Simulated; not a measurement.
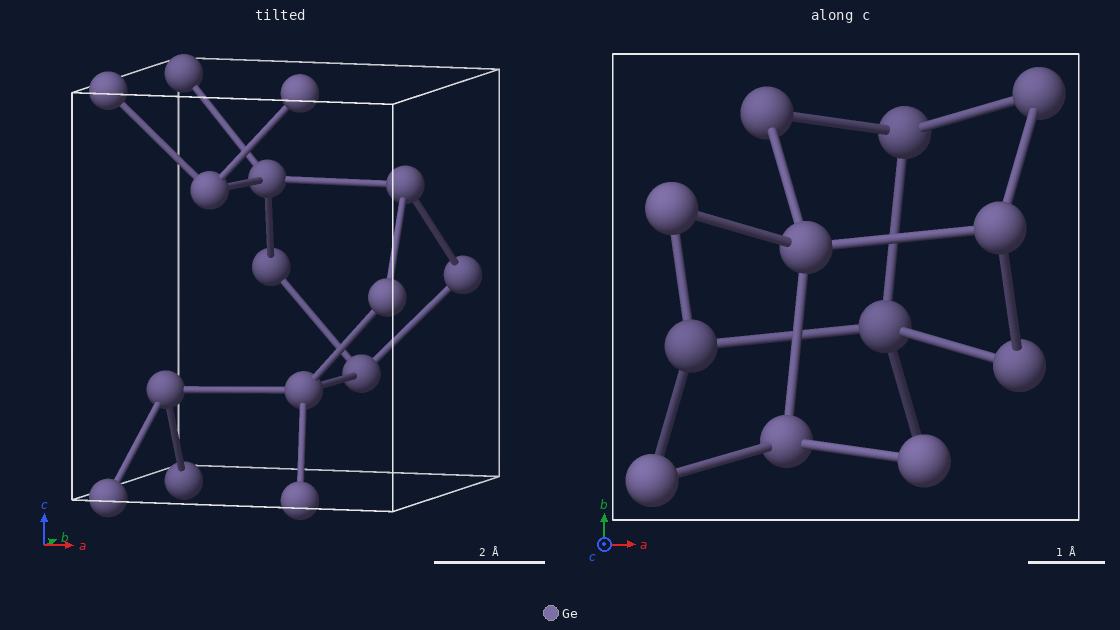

View slightly off an axis and along the c axis, drawn as a ball-and-stick model. The wireframe shows the conventional unit cell.

Cell parameters: a = 6.160 Å, b = 6.160 Å, c = 7.470 Å, α = 90.00°, β = 90.00°, γ = 90.00°.

Bonding distances used: Ge–Ge up to 2.89 Å (cut-off distances).

Q: How many atoms make up the cell?

A: 12 (germanium), counting shared atoms by their share.

Q: Space group?

A: P4_32_12 (No. 96), with Ge on 4a and Ge on 8b.

Q: What is Ge bonded to?

A: Four Ge at about 2.6 Å.

Q: What extended units do the bonds make?

A: The bonds build a three-dimensional framework.

Origin of the cell: a structure as deposited in the Crystallography Open Database. Earlier steps of the study may have refined or changed the cell and positions. It was the input of a calculation with the program.
